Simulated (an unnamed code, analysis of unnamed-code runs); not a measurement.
# Does V_C go to the (001) surface of MgAl2C2?

How does the energy of V_C change with depth under the (001) face of MgAl2C2? Model: a cell of 90 host atoms with 1 C taken out, a symmetric slab with vacuum.

Calculated with the unnamed code; plane-wave PAW DFT, PBEsol; a slab with vacuum, neutral defects.

### 1. Starting point

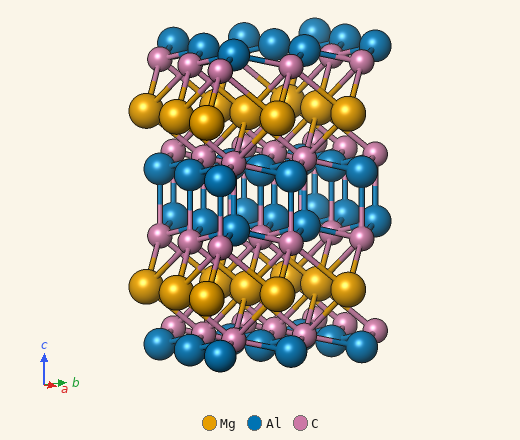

The cell as given, from the side, with the c axis up (magnesium orange, aluminium blue, carbon pink).

The cell holds 89 atoms: 18 Mg, 36 Al and 35 C. Its edges and angles: a = 10.172 Å, b = 10.172 Å, c = 23.000 Å, α = 90.0°, β = 90.0°, γ = 120.0°. It derives from MgAl2C2 (space group P-3m1), repeated 3×3×1. Vacuum lies along c. Nearest the centre at fractional (0.555, 0.445, 0.694): Al74 at 2.00 Å, Al35 at 2.00 Å, Al45 at 2.00 Å, Mg42 at 2.52 Å, Mg81 at 2.52 Å, Mg71 at 2.52 Å, C9 at 3.39 Å, C58 at 3.39 Å.

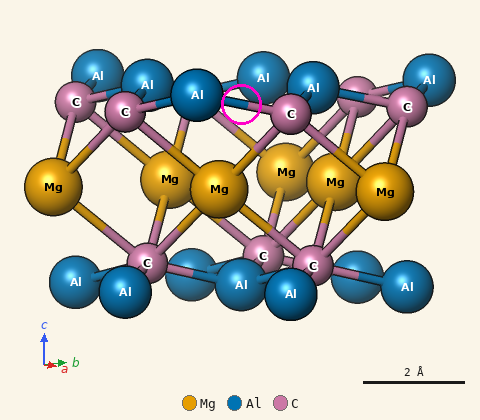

The atoms within 5 Å of the centre. A ring marks the centre wherever it is empty.

As a file:

```xyz
89
Lattice="10.1719 0.0000 0.0000 -5.0860 8.8092 0.0000 0.0000 0.0000 23.0000" Properties=species:S:1:pos:R:3
Mg   -0.0066    0.0016    8.6099
Mg   -0.0075    0.0024   14.3792
Al   -0.0068    1.9594   10.6276
Al    1.6888    0.9802    6.6156
Al   -0.0074    1.9597   16.3739
Al    1.6883    0.9806   12.3617
C     1.6884    0.9805   10.1691
C    -0.0065    1.9590    7.0278
C     1.6880    0.9809   15.9613
C    -0.0070    1.9595   12.8202
Mg   -1.7020    2.9379    8.6099
Mg   -1.7025    2.9386   14.3792
Al   -1.7022    4.8957   10.6278
Al   -0.0065    3.9167    6.6156
Al   -1.7028    4.8962   16.3735
Al   -0.0069    3.9170   12.3615
C    -0.0068    3.9169   10.1691
C    -1.7019    4.8954    7.0278
C    -0.0075    3.9173   15.9613
C    -1.7022    4.8958   12.8199
Mg   -3.3972    5.8741    8.6101
Mg   -3.3983    5.8749   14.3795
Al   -3.3976    7.8320   10.6278
Al   -1.7019    6.8530    6.6157
Al   -3.3981    7.8325   16.3735
Al   -1.7024    6.8534   12.3618
C    -1.7023    6.8532   10.1688
C    -3.3972    7.8318    7.0279
C    -1.7027    6.8537   15.9609
C    -3.3977    7.8322   12.8199
Mg    3.3839    0.0013    8.6102
Mg    3.3835    0.0020   14.3796
Al    3.3838    1.9593   10.6278
Al    5.0793    0.9803    6.6156
Al    3.3835    1.9595   16.3738
Al    5.0790    0.9806   12.3618
C     5.0791    0.9806   10.1689
C     3.3840    1.9592    7.0277
C     5.0788    0.9808   15.9613
C     3.3837    1.9593   12.8201
Mg    1.6888    2.9379    8.6100
Mg    1.6881    2.9381   14.3794
Al    1.6885    4.8958   10.6277
Al    3.3841    3.9168    6.6154
Al    1.6879    4.8960   16.3737
Al    3.3836    3.9170   12.3616
C     3.3836    3.9169   10.1692
C     1.6888    4.8956    7.0279
C     1.6884    4.8959   12.8202
Mg   -0.0067    5.8742    8.6100
Mg   -0.0073    5.8746   14.3794
Al   -0.0070    7.8321   10.6278
Al    1.6887    6.8532    6.6157
Al   -0.0072    7.8323   16.3736
Al    1.6883    6.8535   12.3617
C     1.6884    6.8534   10.1691
C    -0.0066    7.8319    7.0280
C     1.6881    6.8535   15.9611
C    -0.0071    7.8322   12.8198
Mg    6.7743    0.0016    8.6100
Mg    6.7744    0.0021   14.3795
Al    6.7742    1.9595   10.6277
Al    8.4700    0.9801    6.6156
Al    6.7740    1.9597   16.3737
Al    8.4695    0.9809   12.3614
C     8.4696    0.9808   10.1690
C     6.7747    1.9590    7.0275
C     8.4693    0.9808   15.9615
C     6.7742    1.9597   12.8200
Mg    5.0791    2.9379    8.6100
Mg    5.0788    2.9384   14.3792
Al    5.0788    4.8958   10.6276
Al    6.7747    3.9166    6.6154
Al    5.0785    4.8960   16.3737
Al    6.7741    3.9173   12.3615
C     6.7743    3.9171   10.1691
C     5.0794    4.8954    7.0279
C     6.7739    3.9174   15.9612
C     5.0788    4.8959   12.8201
Mg    3.3838    5.8744    8.6098
Mg    3.3835    5.8747   14.3793
Al    3.3835    7.8323   10.6275
Al    5.0794    6.8529    6.6156
Al    3.3834    7.8323   16.3737
Al    5.0787    6.8536   12.3615
C     5.0788    6.8534   10.1691
C     3.3841    7.8318    7.0280
C     5.0786    6.8535   15.9612
C     3.3835    7.8325   12.8201
```

The cell's shortest repeat is 10.2 Å.

### 2. The clean slab

The slab is cut stoichiometric, symmetric and without a dipole, at the in-plane lattice of the database's bulk structure, and all its atoms relax. Miller indices refer to pymatgen's conventional standard cell, whose axes can be ordered otherwise than in the space-group symbol.

The input, slab/input.yaml:

```yaml
crystal:
  lattice:
    - [3.390646, 0.0, 0.0]
    - [-1.695323, 2.936386, 0.0]
    - [0.0, 0.0, 23.0]
  atoms:
    - { symbol: Mg, position: [0.0, 0.0, 0.3733975] }
    - { symbol: Mg, position: [0.0, 0.0, 0.6266025] }
    - { symbol: Al, position: [0.3333333, 0.6666667, 0.4620215] }
    - { symbol: Al, position: [0.6666667, 0.3333333, 0.2847734] }
    - { symbol: Al, position: [0.3333333, 0.6666667, 0.7152266] }
    - { symbol: Al, position: [0.6666667, 0.3333333, 0.5379785] }
    - { symbol: C, position: [0.6666667, 0.3333333, 0.4417831] }
    - { symbol: C, position: [0.3333333, 0.6666667, 0.3050119] }
    - { symbol: C, position: [0.6666667, 0.3333333, 0.6949881] }
    - { symbol: C, position: [0.3333333, 0.6666667, 0.5582169] }
basis:
  ecutwfc: 420
  xc_grid: 2
hamiltonian:
  xc: pbesol
  pseudopotentials: { kind: paw, paw: { folder: soft_1 }, xc_functional: pbe }
kpoints:
  mp_grid: { grid: [3, 3, 1] }
scf:
  occupations: { method: fermi_dirac, width: 0.01 }
  max_iter: 80
relax:
  f_tol: 0.01
  max_steps: 100
  random_displacement: { amplitude: 0.03, seed: 2037 }
output:
  forces: true
  eigenvalues: true
```

Started as:

```console
dft run input.yaml --threads 32 --pin off --max-ram 84787MiB --backend cuda --events-out ev --progress --plain --runs-dir out --max-vram 78GiB
```

Numbers of over 12 decimals in the logs are rounded to 6 here.

What it wrote:

```text
[...]
Engine: dft, aarch64-unknown-linux-gnu
[...]
Pseudopotential: Mg, paw, valence charge 10, recommended cutoff 420 eV (normal), soft_1/Mg.paw
Pseudopotential: Al, paw, valence charge 3, recommended cutoff 420 eV (normal), soft_1/Al.paw
Pseudopotential: C, paw, valence charge 4, recommended cutoff 420 eV (normal), soft_1/C.paw
Functional definition: PBEsol
[...]
Crystal: 10 atoms, lattice volume = 228.994 Å³
Basis set: ecut = 420 eV, 4505 PW (Γ), exchange–correlation on 48×48×320 points (8 copies of the dense FFT grid, shifted against one another)
Bands: 34, of which v1, the nominal top of the filled ones, is band 24 counted from 1 (23 counted from 0)
[...]
k-points: 5 of 9 (time reversal used)
[...]
Functional: x = pbesol(κ = 0.804, μ = 0.123457), c = pbesol(β = 0.046)
SCF iter   1: F=—  HF=-6917.899598 eV  |F-HF|=—  |Δ(HF+E_count)|=         —  Δρ=9.19e-2  dr2=3.70e1  ethr=3.10e-3  ⟨swp⟩=8.0  Hψ=858  notcnv=0  defer=3
[...]
SCF iter   5: F=-6907.230952 eV  HF=-6907.230952 eV  |F-HF|=7.09e-8  |Δ(HF+E_count)|=   1.28e-7  Δρ=3.86e-6  dr2=8.70e-8  ethr=2.08e-10  ⟨swp⟩=8.8  Hψ=798  notcnv=0
SCF 5 converged in 5 iterations: F = -6907.230952 eV  dr2 = 8.70e-8
relax step   5: F+E_penalty+E_count = -6907.23095205 eV  Δ(F+E_penalty+E_count) = -1.051e-5 eV  max|allowed force component| = 2.011e-3 eV/Å  Δτ_max = 0.0007 Å  (5 SCF iters, accepted)
SCF converged after 5 iterations
Free energy (F): -6907.230952 eV
[...]
Fermi energy:    3.162000 eV
--- Per-component energies (eV) ---
[...]
--- Forces (eV/Å), atoms counted from 1 ---
[...]
--- Band table (eV; the first three rows and the last of 5) ---
[...]
--- Relaxed structure (5 steps of the walk, 5 accepted, 0 SCFs on fresh bases) ---
[...]
```

Elapsed: 2.5 s, on 1 × NVIDIA GB200 with 32 threads of Arm Neoverse V2, shared host; peak memory 1 GiB; 9.5 s of CPU time.

The steps of the relaxation:

| step | energy less that of the first step (eV) | largest force component (eV/Å) |
| --- | --- | --- |
| 1 | 0.0000 | 0.6798 |
| 2 | -0.0897 | 0.2871 |
| 3 | -0.1077 | 0.0917 |
| 4 | -0.1094 | 0.0105 |
| 5 | -0.1094 | 0.0020 |

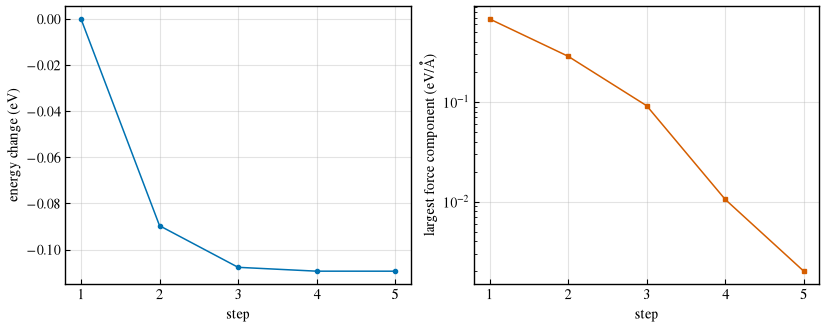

Energy and largest force along the relaxation.

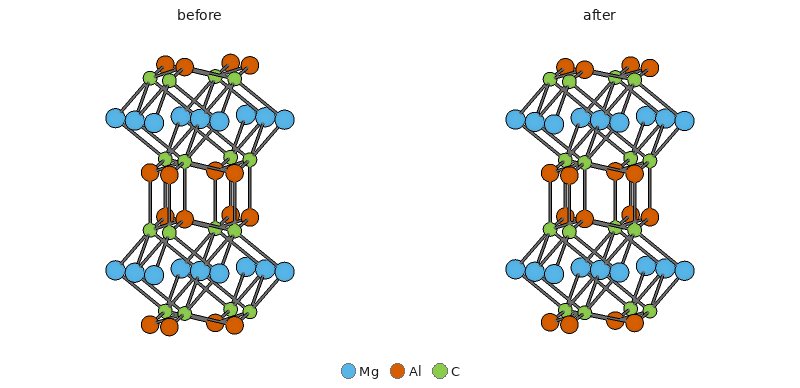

Before and after, at one scale.

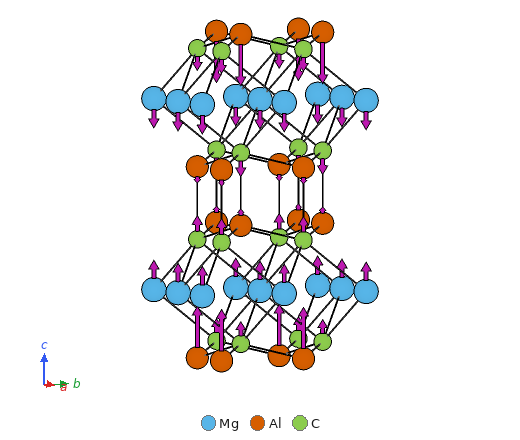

Displacements in the relaxation from the typed sites, exaggerated, the mean shift taken out; the longest in the cell stands for 0.10 Å. 2×2×1 cells are drawn. Some periodic images of atoms are drawn too.

The atoms that moved most (Å, from the sites as typed, ahead of the random displacement, the mean shift of all atoms taken out):

| atom | dx | dy | dz | length |
| --- | --- | --- | --- | --- |
| Al4 | 0.000 | 0.000 | 0.095 | 0.095 |
| Al5 | 0.000 | 0.000 | -0.095 | 0.095 |
| Mg1 | 0.000 | 0.000 | 0.044 | 0.044 |
| Mg2 | 0.000 | 0.000 | -0.044 | 0.044 |
| C10 | 0.000 | 0.000 | -0.038 | 0.038 |
| C7 | 0.000 | 0.000 | 0.038 | 0.038 |
| C8 | 0.000 | 0.000 | 0.034 | 0.034 |
| C9 | 0.000 | 0.000 | -0.034 | 0.034 |

With the common shift taken out, atoms move by up to 0.10 Å from the bulk-cut sites, and by up to 0.10 Å along the normal.

On a dense mesh the slab's energy differs by 84 meV an atom, so the supercells take one more k-point along each vector.

### 3. Does the supercell reconstruct?

The clean supercell is relaxed from displaced atoms, since a reconstruction that only the larger cell allows would otherwise be counted to the defect.

The input, pristine.relax/input.yaml:

```yaml
crystal:
  lattice:
    - [10.171938, 0.0, 0.0]
    - [-5.085969, 8.809158, 0.0]
    - [0.0, 0.0, 23.0]
  atoms:
    - { symbol: Mg, position: [-0.00057703, 0.00021137, 0.37507844] }
    - { symbol: Mg, position: [-0.0005968, 0.0001965, 0.62445399] }
    - { symbol: Al, position: [0.11052622, 0.22242736, 0.46250665] }
    - { symbol: Al, position: [0.22165364, 0.11132057, 0.28867282] }
[... 80 atom lines left out ...]
    - { symbol: Al, position: [0.77718092, 0.88908564, 0.71085947] }
    - { symbol: Al, position: [0.88830244, 0.77798129, 0.53702578] }
    - { symbol: C, position: [0.8883043, 0.777983, 0.44320269] }
    - { symbol: C, position: [0.777209, 0.88909808, 0.3062562] }
    - { symbol: C, position: [0.88829253, 0.77797494, 0.69327754] }
    - { symbol: C, position: [0.777191, 0.88909233, 0.5563247] }
basis:
  ecutwfc: 420
  xc_grid: 2
hamiltonian:
  xc: pbesol
  pseudopotentials: { kind: paw, paw: { folder: soft_1 }, xc_functional: pbe }
kpoints:
  mp_grid: { grid: [2, 2, 1] }
scf:
  occupations: { method: fermi_dirac, width: 0.01 }
  max_iter: 80
output:
  forces: true
relax:
  f_tol: 0.015
  max_steps: 80
  random_displacement: { amplitude: 0.05, seed: 2046 }
```

What it wrote:

```text
[...]
Crystal: 90 atoms, lattice volume = 2060.943 Å³
Basis set: ecut = 420 eV, 40121 PW (Γ), exchange–correlation on 144×144×320 points (8 copies of the dense FFT grid, shifted against one another)
Bands: 306, of which v1, the nominal top of the filled ones, is band 216 counted from 1 (215 counted from 0)
[...]
k-points: 4
[...]
relax step   1: F+E_penalty+E_count = -62171.26765408 eV  Δ(F+E_penalty+E_count) = +0.000e0 eV  max|allowed force component| = 1.185e0 eV/Å  Δτ_max = 0.0000 Å  (10 SCF iters, dr2 threshold 5.63e-6 eV, [...]
[...]
SCF iter   1: F=—  HF=-62172.400486 eV  |F-HF|=—  |Δ(HF+E_count)|=         —  Δρ=3.60e-3  dr2=5.90e-1  ethr=1.36e-4  ⟨swp⟩=2.0  Hψ=4284  notcnv=0  defer=338
[...]
SCF iter   2: F=—  HF=-62172.263790 eV  |F-HF|=—  |Δ(HF+E_count)|=   1.37e-1  Δρ=1.53e-3  dr2=7.32e-2  ethr=1.36e-4  ⟨swp⟩=3.8  Hψ=1334  notcnv=0  defer=338
[...]
SCF 2 converged in 6 iterations: F = -62172.244029 eV  dr2 = 2.35e-5
[...]
SCF 5 converged in 6 iterations: F = -62172.569647 eV  dr2 = 2.89e-8
[...]
relax step   5: F+E_penalty+E_count = -62172.56964674 eV  Δ(F+E_penalty+E_count) = -7.924e-4 eV  max|allowed force component| = 2.855e-3 eV/Å  Δτ_max = 0.0056 Å  (6 SCF iters, accepted)
SCF converged after 6 iterations
[...]
```

Run time: 4.4 s. Hardware: 1 × NVIDIA GB200 with 32 threads; peak memory 1.3 GiB.

Atoms end at most 0.02 Å from the small cell's positions, so the small cell's structure is at least a local minimum.

[end of part 1 of 2]

[Logs are printed without paths, hosts, clocks, repeated set-up lines and the standing remarks that a program may print on its own settings, such as how far it seeks lower states.]

[Hosts, paths, dates, database ids (printed as entryN), source tags and the programs' standing remarks are cut or masked in the printed files.]

[Maps of the electrostatic potential energy from the unnamed code leave out the sawtooth potential of an applied field or a dipole correction, so their vacuum need not be flat.]
